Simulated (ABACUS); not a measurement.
# MnS: band-structure run (part 1 of 2)

The run: band-structure run of MnS (4 atoms in the cell). Method and program: Kohn-Sham DFT of a periodic cell, LDA, GBRV ultrasoft 1.5 LDA, spin-polarised (ABACUS 3.10.1).

The structure derives from a Materials Project entry. It belongs to a series of runs on one base structure; here: bands on the converged density.

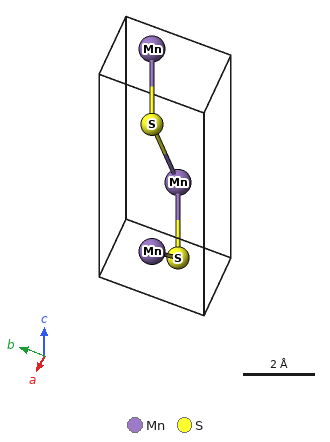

**Figure 1.** The structure as given in the input (ball-and-stick view of the cell of the calculation, seen at an oblique angle). An atom can appear more than once, as a periodic image.

## The input
```
INPUT_PARAMETERS
suffix              MnS
calculation         nscf
basis_type          pw
pseudo_dir          ./
symmetry            -1
dft_functional      pz
ecutwfc             40.0
pseudo_rcut         10
nspin               2
nbands              36
ks_solver           dav
smearing_method     fd
smearing_sigma      0.00367493
scf_thr             1e-08
scf_nmax            100
mixing_type         broyden
mixing_beta         0.4
ecutrho             320.0
init_chg            file
pw_diag_thr         1e-07
out_band            1
kpar                4
```

## File STRU
```
ATOMIC_SPECIES
Mn 54.9380 mn_lda_v1.5.uspp.F.UPF
S 32.0600 s_lda_v1.4.uspp.F.UPF

LATTICE_CONSTANT
1.8897261246

LATTICE_VECTORS
3.9535769200 0.0000000000 0.0000000000
-1.9767884600 3.4238980485 0.0000000000
0.0000000000 0.0000000000 6.3425288600

ATOMIC_POSITIONS
Direct

Mn
0.0
2
0.6666666667 0.3333333333 0.4988446700 1 1 1 mag 4
0.3333333333 0.6666666667 0.9988446700 1 1 1 mag 4

S
0.0
2
0.3333333333 0.6666666667 0.6261543000 1 1 1 mag 0
0.6666666667 0.3333333333 0.1261543000 1 1 1 mag 0
```

## File KPT
```
K_POINTS
12
Line
0.00000000 0.00000000 0.00000000 10 // G
0.50000000 0.00000000 0.00000000 10 // M
0.33333333 0.33333333 0.00000000 10 // K
0.00000000 0.00000000 0.00000000 10 // G
0.00000000 0.00000000 0.50000000 10 // A
0.50000000 0.00000000 0.50000000 10 // L
0.33333333 0.33333333 0.50000000 10 // H
0.00000000 0.00000000 0.50000000 1 // A
0.50000000 0.00000000 0.50000000 10 // L
0.50000000 0.00000000 0.00000000 1 // M
0.33333333 0.33333333 0.00000000 10 // K
0.33333333 0.33333333 0.50000000 1 // H
```

Launched with:
```bash
OMP_NUM_THREADS=1 mpirun -np 4 abacus > log
```

## Output
```
ABACUS v3.10.1

               Atomic-orbital Based Ab-initio Computation at UStc

 ------------------------------------------------------------------------------------

 READING GENERAL INFORMATION
                           global_out_dir = OUT.MnS/
                           global_in_card = INPUT
                               pseudo_dir = ./
                              orbital_dir =
                                    DSIZE = 4
                                    GSIZE = 1

 READING UNITCELL INFORMATION
                                    ntype = 2
                  lattice constant (Bohr) = 1.88973
              lattice constant (Angstrom) = 1

 READING ATOM TYPE 1
                               atom label = Mn
                      L=0, number of zeta = 1
                      L=1, number of zeta = 1
                      L=2, number of zeta = 1
             number of atom for this type = 2
               magnetization of element 1 = 4

 READING ATOM TYPE 2
                               atom label = S
                      L=0, number of zeta = 1
                      L=1, number of zeta = 1
                      L=2, number of zeta = 1
             number of atom for this type = 2
               magnetization of element 2 = 0

                        TOTAL ATOM NUMBER = 4
DIRECT COORDINATES
    atom                   x                   y                   z     mag                  vx                  vy                  vz
taud_Mn1            0.6666666667        0.3333333333        0.4988446700  4.0000        0.0000000000        0.0000000000        0.0000000000
taud_Mn2            0.3333333333        0.6666666667        0.9988446700  4.0000        0.0000000000        0.0000000000        0.0000000000
taud_S1            0.3333333333        0.6666666667        0.6261543000  0.0000        0.0000000000        0.0000000000        0.0000000000
taud_S2            0.6666666667        0.3333333333        0.1261543000  0.0000        0.0000000000        0.0000000000        0.0000000000

                          Volume (Bohr^3) = 579.389
                             Volume (A^3) = 85.8565

 Lattice vectors: (Cartesian coordinate: in unit of a_0)
             +3.95358                  +0                  +0
             -1.97679             +3.4239                  +0
                   +0                  +0            +6.34253
 Reciprocal vectors: (Cartesian coordinate: in unit of 2 pi/a_0)
            +0.252936           +0.146032                  -0
                   -0           +0.292065                  -0
                   +0                  -0           +0.157666
 The esolver type has been set to : ksdft_pw

                PAO radial cut off (Bohr) = 10

 Read in pseudopotential file is mn_lda_v1.5.uspp.F.UPF
                     pseudopotential type = US
          exchange-correlation functional = PZ
                 nonlocal core correction = 1
                        valence electrons = 15
                                     lmax = 2
                           number of zeta = 5
                     number of projectors = 6
                           L of projector = 0
                           L of projector = 0
                           L of projector = 1
                           L of projector = 1
                           L of projector = 2
                           L of projector = 2
                PAO radial cut off (Bohr) = 10

 Read in pseudopotential file is s_lda_v1.4.uspp.F.UPF
                     pseudopotential type = US
          exchange-correlation functional = PZ
                 nonlocal core correction = 1
                        valence electrons = 6
                                     lmax = 2
                           number of zeta = 2
                     number of projectors = 6
                           L of projector = 0
                           L of projector = 0
                           L of projector = 1
                           L of projector = 1
                           L of projector = 2
                           L of projector = 2
     initial pseudo atomic orbital number = 34
 The readin total magnetization is 8

 SETUP THE ELECTRONS NUMBER
            electron number of element Mn = 15
      total electron number of element Mn = 30
             electron number of element S = 6
       total electron number of element S = 12
            AUTOSET number of electrons:  = 42
                           occupied bands = 21
                                   NBANDS = 36
                                   NLOCAL = 36

%%%%%%%%%%%%%%%%%%%%%%%%%%%%%%%%%%%%%%%%%%%%%%%%%%%%%%%%%%%%%%%%%%%%%%%%%%%%%%%%%%%%%%%%%%%%%%%%%%%%%%%%%%
 Warning: the number of valence electrons in pseudopotential > 7 for Mn: [Ar] 3d5 4s2
 Pseudopotentials with additional electrons can yield (more) accurate outcomes, but may be less efficient.
 If you're confident that your chosen pseudopotential is appropriate, you can safely ignore this warning.
%%%%%%%%%%%%%%%%%%%%%%%%%%%%%%%%%%%%%%%%%%%%%%%%%%%%%%%%%%%%%%%%%%%%%%%%%%%%%%%%%%%%%%%%%%%%%%%%%%%%%%%%%%

 SETUP THE PLANE WAVE BASIS
 energy cutoff for charge/potential (unit:Ry) = 160
            fft grid for charge/potential = [ 32, 32, 50 ]
                        fft grid division = [ 1, 1, 1 ]
        big fft grid for charge/potential = [ 45, 45, 72 ]
                                     nbxx = 145800
                                     nrxx = 51200

 SETUP PLANE WAVES FOR CHARGE/POTENTIAL
                    number of plane waves = 19813
                         number of sticks = 613

 PARALLEL PW FOR CHARGE/POTENTIAL
     PROC   COLUMNS(POT)             PW
        1            613          19813
 --------------- sum -------------------
        1            613          19813
                            number of |g| = 1001
                                  max |g| = 14.4715
                                  min |g| = 0

 energy cutoff for dense charge/potential (unit:Ry) = 320
      fft grid for dense charge/potential = [ 45, 45, 72 ]
                                     nrxx = 145800

 SETUP PLANE WAVES FOR dense CHARGE/POTENTIAL
                    number of plane waves = 56037
                         number of sticks = 1237

 PARALLEL PW FOR dense CHARGE/POTENTIAL
     PROC   COLUMNS(POT)             PW
        1           1237          56037
 --------------- sum -------------------
        1           1237          56037
                            number of |g| = 2551
                                  max |g| = 28.9412
                                  min |g| = 0

----------- Double Check Mixing Parameters Begin ------------
mixing_type: broyden
mixing_beta: 0.4
mixing_gg0: 1
mixing_gg0_min: 0.1
mixing_beta_mag: 1.6
mixing_gg0_mag: 0
mixing_ndim: 8
----------- Double Check Mixing Parameters End ------------

 SETUP K-POINTS
                                    nspin = 2
                                   nkstot = 93
K-POINTS DIRECT COORDINATES
 KPOINTS    DIRECT_X    DIRECT_Y    DIRECT_Z  WEIGHT
       1  0.00000000  0.00000000  0.00000000  1.0000
       2  0.05000000  0.00000000  0.00000000  1.0000
       3  0.10000000  0.00000000  0.00000000  1.0000
       4  0.15000000  0.00000000  0.00000000  1.0000
       5  0.20000000  0.00000000  0.00000000  1.0000
       6  0.25000000  0.00000000  0.00000000  1.0000
       7  0.30000000  0.00000000  0.00000000  1.0000
       8  0.35000000  0.00000000  0.00000000  1.0000
       9  0.40000000  0.00000000  0.00000000  1.0000
      10  0.45000000  0.00000000  0.00000000  1.0000
      11  0.50000000  0.00000000  0.00000000  1.0000
      12  0.48333333  0.03333333  0.00000000  1.0000
      13  0.46666667  0.06666667  0.00000000  1.0000
      14  0.45000000  0.10000000  0.00000000  1.0000
      15  0.43333333  0.13333333  0.00000000  1.0000
      16  0.41666666  0.16666666  0.00000000  1.0000
      17  0.40000000  0.20000000  0.00000000  1.0000
      18  0.38333333  0.23333333  0.00000000  1.0000
      19  0.36666666  0.26666666  0.00000000  1.0000
      20  0.35000000  0.30000000  0.00000000  1.0000
      21  0.33333333  0.33333333  0.00000000  1.0000
      22  0.30000000  0.30000000  0.00000000  1.0000
      23  0.26666666  0.26666666  0.00000000  1.0000
      24  0.23333333  0.23333333  0.00000000  1.0000
      25  0.20000000  0.20000000  0.00000000  1.0000
      26  0.16666666  0.16666666  0.00000000  1.0000
      27  0.13333333  0.13333333  0.00000000  1.0000
      28  0.10000000  0.10000000  0.00000000  1.0000
      29  0.06666667  0.06666667  0.00000000  1.0000
      30  0.03333333  0.03333333  0.00000000  1.0000
[... 63 further k points ...]

           k-point number in this process = 24
       minimum distributed K point number = 23
                             nks(nspin=2) = 48
                          nkstot(nspin=2) = 186

[... K-POINTS CARTESIAN COORDINATES: 48 rows ...]

[... K-POINTS DIRECT COORDINATES: 48 rows ...]

 SETUP PLANE WAVES FOR WAVE FUNCTIONS
     energy cutoff for wavefunc (unit:Ry) = 40
              fft grid for wave functions = [ 32, 32, 50 ]
                    number of plane waves = 3213
                         number of sticks = 187

 PARALLEL PW FOR WAVE FUNCTIONS
     PROC   COLUMNS(POT)             PW
        1            187           3213
 --------------- sum -------------------
        1            187           3213

 SETUP NONLOCAL PSEUDOPOTENTIALS IN PLANE WAVE BASIS
 Mn non-local projectors:
 projector 1 L=0
 projector 2 L=0
 projector 3 L=1
 projector 4 L=1
 projector 5 L=2
 projector 6 L=2
 S non-local projectors:
 projector 1 L=0
 projector 2 L=0
 projector 3 L=1
 projector 4 L=1
 projector 5 L=2
 projector 6 L=2
      TOTAL NUMBER OF NONLOCAL PROJECTORS = 72

 Init Non-Local PseudoPotential table :
 Init Non-Local-Pseudopotential done.

                                     npwx = 2503

 Make real space PAO into reciprocal space.
       max mesh points in Pseudopotential = 725
     dq(describe PAO in reciprocal space) = 0.01
                                    max q = 763

 number of pseudo atomic orbitals for Mn is 5
WARNING: norm of atomic wavefunction # 3 of atomic type Mn is 0.999978, renormalized
WARNING: norm of atomic wavefunction # 5 of atomic type Mn is 0.998973, renormalized

 number of pseudo atomic orbitals for S is 2
WARNING: norm of atomic wavefunction # 2 of atomic type S is 0.999996, renormalized

 -------------------------------------------
 NONSELF-CONSISTENT
 -------------------------------------------
                                 init_chg = file
 try to read charge from file
 Read in the charge density: OUT.MnS//MnS-CHARGE-DENSITY.restart

 PW ALGORITHM --------------- ION=   1  ELEC=   1--------------------------------
```

The ABACUS run behind this: 4 atoms in its input, one SCF iteration.
